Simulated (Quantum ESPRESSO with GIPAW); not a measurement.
# How the atoms sit in PbMoO₄

Wulfenite (PbMoO₄), tetragonal, space group I4₁/a (No. 88); a = 5.418 Å and c = 11.913 Å. This is the relaxed structure, by PBEsol in Quantum ESPRESSO with GIPAW.

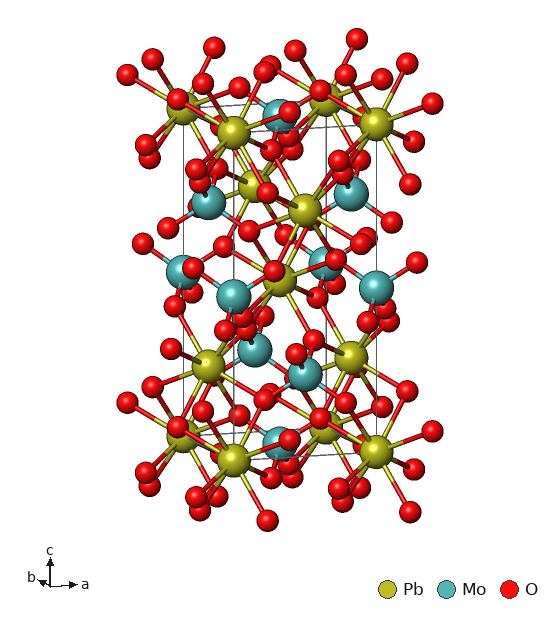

Thin lines mark the conventional cell. Atoms beyond the cell are drawn where they complete the neighbours of those inside.

**How many O atoms surround each Pb, and how far away?** Eight O, 2.58–2.61 Å away.

**How many O atoms surround each Mo, and how are they arranged?** Four O, at the corners of a tetrahedron, 1.78 Å away.

**And seen from O: to which atoms is it bound?** To one Mo and two Pb.

The run (Quantum ESPRESSO's pw.x, cell relaxation, PBEsol, MoPbO4, 12 atoms, k-mesh 4×4×4, cutoff 55 Ry) took 33 min on 4 MPI ranks of Intel Xeon Platinum 8488C (Sapphire Rapids), shared host.

[This study's Quantum ESPRESSO runs used a patched development version (8.0dev).]
